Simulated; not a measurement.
# KPF6 (R-3): the host for defect calculations, part 3 of 3

Aim: the runs on the perfect crystal KPF6 (R-3) that a defect calculation needs first.

Plane-wave PAW DFT, PBEsol; single point of the host's primitive cell on a dense mesh (the session's first sound run).

So far: The starting structure; Primitive cell on a dense mesh; Self-consistent run; Defect free supercell relaxed from its symmetric sites.

### 5. Defect free supercell relaxed from displaced atoms

This step: plane-wave PAW DFT, PBEsol; relaxation of the defect-free supercell from random displacements, a test of the host's stability.

Contents of pristine.rattled/input.yaml:

```yaml
crystal:
  lattice:
    - [7.3058856063, 4.2180550215, 4.7173913795]
    - [-7.3058856063, 4.2180550215, 4.7173913795]
    - [0.0, -8.436110043, 4.7173913795]
  atoms:
    - { symbol: K, position: [0.25, 0.25, 0.25] }
    - { symbol: P, position: [0.0, 0.0, 0.0] }
    - { symbol: F, position: [0.1244975272, 0.4625153881, 0.1134198996] }
    - { symbol: F, position: [0.1134198996, 0.1244975272, 0.4625153881] }
    - { symbol: F, position: [0.0374846119, 0.3865801004, 0.3755024728] }
    - { symbol: F, position: [0.3865801004, 0.3755024728, 0.0374846119] }
    - { symbol: F, position: [0.3755024728, 0.0374846119, 0.3865801004] }
    - { symbol: F, position: [0.4625153881, 0.1134198996, 0.1244975272] }
    - { symbol: K, position: [0.25, 0.25, 0.75] }
    - { symbol: P, position: [0.0, 0.0, 0.5] }
    - { symbol: F, position: [0.1244975272, 0.4625153881, 0.6134198996] }
    - { symbol: F, position: [0.1134198996, 0.1244975272, 0.9625153881] }
    - { symbol: F, position: [0.0374846119, 0.3865801004, 0.8755024728] }
    - { symbol: F, position: [0.3865801004, 0.3755024728, 0.5374846119] }
    - { symbol: F, position: [0.3755024728, 0.0374846119, 0.8865801004] }
    - { symbol: F, position: [0.4625153881, 0.1134198996, 0.6244975272] }
    - { symbol: K, position: [0.25, 0.75, 0.25] }
    - { symbol: P, position: [0.0, 0.5, 0.0] }
    - { symbol: F, position: [0.1244975272, 0.9625153881, 0.1134198996] }
    - { symbol: F, position: [0.1134198996, 0.6244975272, 0.4625153881] }
    - { symbol: F, position: [0.0374846119, 0.8865801004, 0.3755024728] }
    - { symbol: F, position: [0.3865801004, 0.8755024728, 0.0374846119] }
    - { symbol: F, position: [0.3755024728, 0.5374846119, 0.3865801004] }
    - { symbol: F, position: [0.4625153881, 0.6134198996, 0.1244975272] }
    - { symbol: K, position: [0.25, 0.75, 0.75] }
    - { symbol: P, position: [0.0, 0.5, 0.5] }
    - { symbol: F, position: [0.1244975272, 0.9625153881, 0.6134198996] }
    - { symbol: F, position: [0.1134198996, 0.6244975272, 0.9625153881] }
    - { symbol: F, position: [0.0374846119, 0.8865801004, 0.8755024728] }
    - { symbol: F, position: [0.3865801004, 0.8755024728, 0.5374846119] }
    - { symbol: F, position: [0.3755024728, 0.5374846119, 0.8865801004] }
    - { symbol: F, position: [0.4625153881, 0.6134198996, 0.6244975272] }
    - { symbol: K, position: [0.75, 0.25, 0.25] }
    - { symbol: P, position: [0.5, 0.0, 0.0] }
    - { symbol: F, position: [0.6244975272, 0.4625153881, 0.1134198996] }
    - { symbol: F, position: [0.6134198996, 0.1244975272, 0.4625153881] }
    - { symbol: F, position: [0.5374846119, 0.3865801004, 0.3755024728] }
    - { symbol: F, position: [0.8865801004, 0.3755024728, 0.0374846119] }
    - { symbol: F, position: [0.8755024728, 0.0374846119, 0.3865801004] }
    - { symbol: F, position: [0.9625153881, 0.1134198996, 0.1244975272] }
    - { symbol: K, position: [0.75, 0.25, 0.75] }
    - { symbol: P, position: [0.5, 0.0, 0.5] }
    - { symbol: F, position: [0.6244975272, 0.4625153881, 0.6134198996] }
    - { symbol: F, position: [0.6134198996, 0.1244975272, 0.9625153881] }
    - { symbol: F, position: [0.5374846119, 0.3865801004, 0.8755024728] }
    - { symbol: F, position: [0.8865801004, 0.3755024728, 0.5374846119] }
    - { symbol: F, position: [0.8755024728, 0.0374846119, 0.8865801004] }
    - { symbol: F, position: [0.9625153881, 0.1134198996, 0.6244975272] }
    - { symbol: K, position: [0.75, 0.75, 0.25] }
    - { symbol: P, position: [0.5, 0.5, 0.0] }
    - { symbol: F, position: [0.6244975272, 0.9625153881, 0.1134198996] }
    - { symbol: F, position: [0.6134198996, 0.6244975272, 0.4625153881] }
    - { symbol: F, position: [0.5374846119, 0.8865801004, 0.3755024728] }
    - { symbol: F, position: [0.8865801004, 0.8755024728, 0.0374846119] }
    - { symbol: F, position: [0.8755024728, 0.5374846119, 0.3865801004] }
    - { symbol: F, position: [0.9625153881, 0.6134198996, 0.1244975272] }
    - { symbol: K, position: [0.75, 0.75, 0.75] }
    - { symbol: P, position: [0.5, 0.5, 0.5] }
    - { symbol: F, position: [0.6244975272, 0.9625153881, 0.6134198996] }
    - { symbol: F, position: [0.6134198996, 0.6244975272, 0.9625153881] }
    - { symbol: F, position: [0.5374846119, 0.8865801004, 0.8755024728] }
    - { symbol: F, position: [0.8865801004, 0.8755024728, 0.5374846119] }
    - { symbol: F, position: [0.8755024728, 0.5374846119, 0.8865801004] }
    - { symbol: F, position: [0.9625153881, 0.6134198996, 0.6244975272] }
basis:
  ecutwfc: 340
  xc_grid: 2
hamiltonian:
  xc: pbesol
kpoints:
  mp_grid: { grid: [1, 1, 1] }
scf:
  occupations: { method: fermi_dirac, width: 0.01 }
  max_iter: 80
output:
  forces: true
relax:
  f_tol: 0.01
  max_steps: 120
  random_displacement: { amplitude: 0.08, seed: 57 }
checkpoint:
  write: "../pristine.rattled.run"
  compress: false
  write_wavefunctions: false
  write_every: 100000
```

Command:

```sh
$ dft run input.yaml --threads 4 --pin off --max-ram 7536MiB --backend cpu --events-out ev --progress --plain --runs-dir out
```

Numbers of over 12 decimals in the logs are rounded to 6 here.

The log of the run:

```text
[...]
Crystal: 64 atoms, lattice volume = 872.245 Å³
Basis set: ecut = 340 eV, 12393 PW (Γ), exchange–correlation on 120×120×120 points (8 copies of the dense FFT grid, shifted against one another)
Bands: 288, of which v1, the nominal top of the filled ones, is band 224 counted from 1 (223 counted from 0)
Symmetry: 1 space group operations
k-points: 1
[...]
SCF iter   1: F=—  HF=-56506.120188 eV  |F-HF|=—  |Δ(HF+E_count)|=         —  Δρ=2.05e-2  dr2=1.44e0  ethr=1.77e-3  ⟨swp⟩=8.0  Hψ=1472  notcnv=0  defer=42
[...]
SCF iter   8: F=-56505.677397 eV  HF=-56505.677397 eV  |F-HF|=3.08e-8  |Δ(HF+E_count)|=   2.07e-7  Δρ=6.18e-6  dr2=2.41e-7  ethr=5.58e-10  ⟨swp⟩=4.0  Hψ=800  notcnv=0
SCF 1 converged in 8 iterations: F = -56505.677397 eV  dr2 = 2.41e-7
[...]
relax step   1: F+E_penalty+E_count = -56505.67739724 eV  Δ(F+E_penalty+E_count) = +0.000e0 eV  max|allowed force component| = 5.554e0 eV/Å  Δτ_max = 0.0000 Å  (8 SCF iters, dr2 threshold 2.50e-6 eV, accepted)
[... the SCF cycles and remarks between the steps are left out from here to the last step ...]
relax step   2: F+E_penalty+E_count = -56507.89595341 eV  Δ(F+E_penalty+E_count) = -2.219e0 eV  max|allowed force component| = 3.795e0 eV/Å  Δτ_max = 0.1946 Å  (7 SCF iters, dr2 threshold 1.00e-4 eV, accepted)
relax step   3: F+E_penalty+E_count = -56509.44117704 eV  Δ(F+E_penalty+E_count) = -1.545e0 eV  max|allowed force component| = 1.068e0 eV/Å  Δτ_max = 0.1917 Å  (7 SCF iters, dr2 threshold 1.00e-4 eV, accepted)
relax step   4: F+E_penalty+E_count = -56509.59097247 eV  Δ(F+E_penalty+E_count) = -1.498e-1 eV  max|allowed force component| = 2.756e-1 eV/Å  Δτ_max = 0.2000 Å  (7 SCF iters, dr2 threshold 9.05e-5 eV, accepted)
relax step   5: F+E_penalty+E_count = -56509.66397054 eV  Δ(F+E_penalty+E_count) = -7.300e-2 eV  max|allowed force component| = 1.541e-2 eV/Å  Δτ_max = 0.1086 Å  (7 SCF iters, dr2 threshold 5.05e-6 eV, accepted)
relax step   6: F+E_penalty+E_count = -56509.67228371 eV  Δ(F+E_penalty+E_count) = -8.313e-3 eV  max|allowed force component| = 4.549e-3 eV/Å  Δτ_max = 0.0407 Å  (8 SCF iters, accepted)
relax step   7: F+E_penalty+E_count = -56509.67504054 eV  Δ(F+E_penalty+E_count) = -2.757e-3 eV  max|allowed force component| = 2.100e-2 eV/Å  Δτ_max = 0.0384 Å  (8 SCF iters, accepted)
relax step   8: F+E_penalty+E_count = -56509.67492990 eV  Δ(F+E_penalty+E_count) = +1.106e-4 eV  max|allowed force component| = 2.684e-2 eV/Å  Δτ_max = 0.0128 Å  (7 SCF iters, rejected (line search))
SCF iter   1: F=—  HF=-56509.677633 eV  |F-HF|=—  |Δ(HF+E_count)|=         —  Δρ=1.10e-3  dr2=3.52e-3  ethr=8.47e-6  ⟨swp⟩=4.0  Hψ=578  notcnv=0  defer=56
[...]
SCF iter   6: F=-56509.675185 eV  HF=-56509.675185 eV  |F-HF|=3.39e-8  |Δ(HF+E_count)|=   2.44e-7  Δρ=3.37e-6  dr2=6.64e-8  ethr=2.23e-11  ⟨swp⟩=5.0  Hψ=877  notcnv=0
SCF 9 converged in 6 iterations: F = -56509.675185 eV  dr2 = 6.64e-8
relax step   9: F+E_penalty+E_count = -56509.67518510 eV  Δ(F+E_penalty+E_count) = -1.446e-4 eV  max|allowed force component| = 4.861e-4 eV/Å  Δτ_max = 0.0056 Å  (6 SCF iters, accepted)
SCF converged after 6 iterations
Free energy (F): -56509.675185 eV
[...]
Internal energy: -56509.675185 eV  (E = F + TS)
E sigma→0 (E₀):  -56509.675185 eV
Fermi energy:    4.103189 eV
[...]
--- Forces (eV/Å), atoms counted from 1 ---
  atom   1  K     -0.00021099    -0.00007599     0.00003232
  atom   2  P     -0.00018231    -0.00014474     0.00008195
  atom   3  F      0.00004982     0.00023930    -0.00004628
  atom   4  F      0.00014122    -0.00006588     0.00021544
  atom   5  F     -0.00007151    -0.00005952    -0.00007843
  atom   6  F      0.00010432    -0.00001286     0.00008749
  atom   7  F     -0.00006742    -0.00002503     0.00007759
  atom   8  F      0.00006132    -0.00001426    -0.00025534
  atom   9  K      0.00030180    -0.00007981     0.00008581
  atom  10  P      0.00016994    -0.00014024     0.00003812
  atom  11  F      0.00020193    -0.00002577    -0.00011362
  atom  12  F      0.00003067    -0.00012490    -0.00007274
  atom  13  F      0.00015813     0.00024020     0.00002262
  atom  14  F     -0.00020644    -0.00026153    -0.00010125
  atom  15  F     -0.00000516     0.00008781    -0.00031115
  atom  16  F     -0.00016680     0.00009495     0.00016082
  atom  17  K      0.00002556     0.00039410    -0.00008942
  atom  18  P      0.00014364    -0.00003284     0.00002232
  atom  19  F     -0.00015726    -0.00011240     0.00009716
  atom  20  F      0.00005142     0.00014582    -0.00006454
  atom  21  F     -0.00011163    -0.00008082     0.00019839
  atom  22  F      0.00006416     0.00010869    -0.00024102
  atom  23  F     -0.00022192    -0.00030333     0.00018621
  atom  24  F      0.00006911     0.00014478    -0.00004068
  atom  25  K     -0.00008541    -0.00007419     0.00000853
  atom  26  P     -0.00024760     0.00007399    -0.00044378
  atom  27  F      0.00016196    -0.00009011     0.00008075
  atom  28  F      0.00012960     0.00041274     0.00007526
  atom  29  F      0.00015258    -0.00000573    -0.00005936
  atom  30  F     -0.00020777    -0.00009119    -0.00002327
  atom  31  F     -0.00021540     0.00028294    -0.00009941
  atom  32  F     -0.00032122    -0.00024660     0.00011989
  atom  33  K     -0.00006754     0.00005791    -0.00013554
  atom  34  P     -0.00027984     0.00004390     0.00007238
  atom  35  F      0.00008650     0.00009686    -0.00007396
  atom  36  F     -0.00009663     0.00016691     0.00006896
  atom  37  F     -0.00012467    -0.00025852     0.00021095
  atom  38  F      0.00008725     0.00012043     0.00005188
  atom  39  F     -0.00007843    -0.00000178     0.00017175
  atom  40  F     -0.00008562    -0.00018609     0.00008360
[...]
atom  53  F     -0.00018407     0.00004701     0.00018621
  atom  54  F      0.00003058    -0.00007271     0.00011198
  atom  55  F      0.00023980    -0.00004587     0.00009021
  atom  56  F      0.00005450     0.00032934     0.00020594
  atom  57  K     -0.00018857    -0.00044412    -0.00008279
  atom  58  P     -0.00003011     0.00011860    -0.00010545
  atom  59  F      0.00010431    -0.00005158     0.00000289
  atom  60  F      0.00015761     0.00002094     0.00020390
  atom  61  F      0.00008878     0.00009596    -0.00031969
  atom  62  F      0.00001292    -0.00004764     0.00027658
  atom  63  F      0.00017135     0.00022710     0.00003947
  atom  64  F     -0.00008761    -0.00006988    -0.00015146
  max |Σ_I F_I| component: 1.70e-5 eV/Å
--- Relaxed structure (9 steps of the walk, 8 accepted, 0 SCFs on fresh bases) ---
  F+E_penalty+E_count = -56509.67518510 eV   max|allowed force component| = 4.861e-4 eV/Å
  atoms:
    - { symbol: K, position: [0.250370, 0.250396, 0.250503] }
    - { symbol: P, position: [0.000343, 0.000472, 0.000444] }
    - { symbol: F, position: [0.126045, 0.463110, 0.112538] }
    - { symbol: F, position: [0.112070, 0.126432, 0.463053] }
    - { symbol: F, position: [0.037867, 0.388742, 0.374828] }
    - { symbol: F, position: [0.388282, 0.374621, 0.037874] }
    - { symbol: F, position: [0.374325, 0.037660, 0.388830] }
    - { symbol: F, position: [0.463072, 0.112520, 0.126731] }
    - { symbol: K, position: [0.250180, 0.250528, 0.750491] }
    - { symbol: P, position: [0.000267, 0.000449, 0.500420] }
    - { symbol: F, position: [0.126497, 0.463221, 0.612616] }
    - { symbol: F, position: [0.112169, 0.126449, 0.963095] }
    - { symbol: F, position: [0.037449, 0.388678, 0.874736] }
    - { symbol: F, position: [0.388632, 0.374349, 0.537849] }
    - { symbol: F, position: [0.374460, 0.038047, 0.888941] }
    - { symbol: F, position: [0.462918, 0.112134, 0.626624] }
    - { symbol: K, position: [0.250214, 0.750399, 0.250691] }
    - { symbol: P, position: [8.10851098127785e-5, 0.500478, 0.000715] }
    - { symbol: F, position: [0.126309, 0.963091, 0.112252] }
    - { symbol: F, position: [0.112322, 0.626537, 0.463427] }
    - { symbol: F, position: [0.037648, 0.888631, 0.374455] }
    - { symbol: F, position: [0.388614, 0.874724, 0.038130] }
    - { symbol: F, position: [0.374463, 0.537677, 0.388670] }
    - { symbol: F, position: [0.462736, 0.612418, 0.126468] }
    - { symbol: K, position: [0.250469, 0.750596, 0.750741] }
    - { symbol: P, position: [0.000505, 0.500562, 0.500794] }
    - { symbol: F, position: [0.126242, 0.963119, 0.612250] }
    - { symbol: F, position: [0.111894, 0.626470, 0.963391] }
    - { symbol: F, position: [0.037707, 0.888665, 0.874459] }
    - { symbol: F, position: [0.388496, 0.874340, 0.538025] }
    - { symbol: F, position: [0.374100, 0.537934, 0.888685] }
    - { symbol: F, position: [0.463119, 0.612141, 0.626459] }
    - { symbol: K, position: [0.750449, 0.250613, 0.250749] }
    - { symbol: P, position: [0.500427, 0.000688, 0.000759] }
    - { symbol: F, position: [0.626078, 0.463255, 0.112314] }
    - { symbol: F, position: [0.612113, 0.126303, 0.463307] }
    - { symbol: F, position: [0.537782, 0.388488, 0.374490] }
    - { symbol: F, position: [0.888260, 0.374485, 0.038054] }
    - { symbol: F, position: [0.874291, 0.037784, 0.388580] }
    - { symbol: F, position: [0.962990, 0.112281, 0.126421] }
    - { symbol: K, position: [0.750182, 0.250418, 0.750687] }
    - { symbol: P, position: [0.500304, 0.000325, 0.500659] }
    - { symbol: F, position: [0.626432, 0.462944, 0.612272] }
    - { symbol: F, position: [0.612252, 0.126667, 0.963405] }
    - { symbol: F, position: [0.537441, 0.388763, 0.874527] }
    - { symbol: F, position: [0.888707, 0.374594, 0.538179] }
    - { symbol: F, position: [0.874376, 0.037841, 0.888624] }
    - { symbol: F, position: [0.962875, 0.112262, 0.626373] }
    - { symbol: K, position: [0.750214, 0.750546, 0.250448] }
    - { symbol: P, position: [0.500096, 0.500591, 0.000501] }
    - { symbol: F, position: [0.626404, 0.963345, 0.112591] }
    - { symbol: F, position: [0.612263, 0.626276, 0.463094] }
    - { symbol: F, position: [0.537674, 0.888502, 0.374698] }
    - { symbol: F, position: [0.888514, 0.874492, 0.037779] }
    - { symbol: F, position: [0.874527, 0.537914, 0.388986] }
    - { symbol: F, position: [0.962695, 0.612269, 0.126700] }
    - { symbol: K, position: [0.750398, 0.750425, 0.750456] }
    - { symbol: P, position: [0.500446, 0.500318, 0.500477] }
    - { symbol: F, position: [0.626279, 0.962983, 0.612491] }
    - { symbol: F, position: [0.611888, 0.626562, 0.963109] }
    - { symbol: F, position: [0.537798, 0.888873, 0.874799] }
    - { symbol: F, position: [0.888455, 0.874462, 0.537767] }
    - { symbol: F, position: [0.874105, 0.537841, 0.888900] }
    - { symbol: F, position: [0.963161, 0.612392, 0.626773] }
```

It took 17 s on 4 threads of Intel Xeon 6975P-C (Granite Rapids), shared host; peak memory 1 GiB; 60 s of CPU time.

Step by step:

| step | energy less that of the first step (eV) | largest force component (eV/Å) |
| --- | --- | --- |
| 1 | 0.0000 | 5.5542 |
| 2 | -2.2186 | 3.7951 |
| 3 | -3.7638 | 1.0684 |
| 4 | -3.9136 | 0.2756 |
| 5 | -3.9866 | 0.0154 |
| 6 | -3.9949 | 0.0045 |
| 7 | -3.9976 | 0.0210 |
| 8 | -3.9975 | 0.0268 |
| 9 | -3.9978 | 0.0005 |

Relaxation step 8 was tried and not accepted.

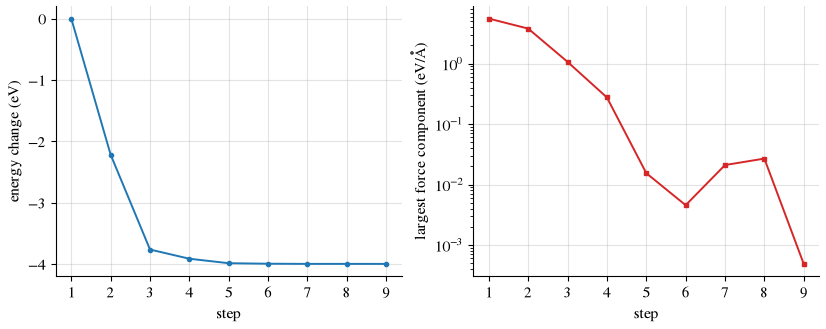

Energy and largest force along the relaxation.

The atoms that moved most (Å, from the sites as typed, ahead of the random displacement, the mean shift of all atoms taken out):

| atom | dx | dy | dz | length |
| --- | --- | --- | --- | --- |
| F63 | -0.012 | -0.022 | -0.001 | 0.025 |
| F60 | -0.025 | -0.001 | -0.001 | 0.025 |
| F14 | 0.025 | 0.002 | -0.001 | 0.025 |
| F43 | 0.012 | 0.021 | -0.001 | 0.025 |
| F28 | -0.024 | -0.004 | 0.000 | 0.025 |
| F16 | 0.014 | -0.020 | -0.001 | 0.024 |
| F45 | -0.015 | 0.019 | -0.001 | 0.024 |
| F19 | 0.010 | 0.022 | -0.001 | 0.024 |

The relaxation ends 62 meV an atom lower than the displaced start, with a largest force component of 4.9e-4 eV/Å.

### 6. Summary of results

- supercell relaxed in its symmetry less the displaced and relaxed one: 0.001 eV
- energy an atom at the zone centre alone less that on the dense mesh: 0.003 eV

**Reading.** Step 5: The energy fell by 3.998 eV from the randomly displaced start; against the sites as typed, F63 ends farthest off, by 0.03 Å, once the mean shift is taken out. The displaced cell ends within 0.01 eV of the symmetric one relaxed in its symmetry, so no lower structure shows in this supercell. All at zero temperature.

[Logs are printed without paths, hosts, clocks, repeated set-up lines and the standing remarks that a program may print on its own settings, such as how far it seeks lower states.]

[Hosts, paths, dates, database ids (printed as entryN), source tags and the programs' standing remarks are cut or masked in the printed files.]

[Runs of the host that timed out are not shown.]

[For some hosts the program warned that the k-mesh of the response run may be too coarse for force constants and the static dielectric constant; such warnings are not always shown.]
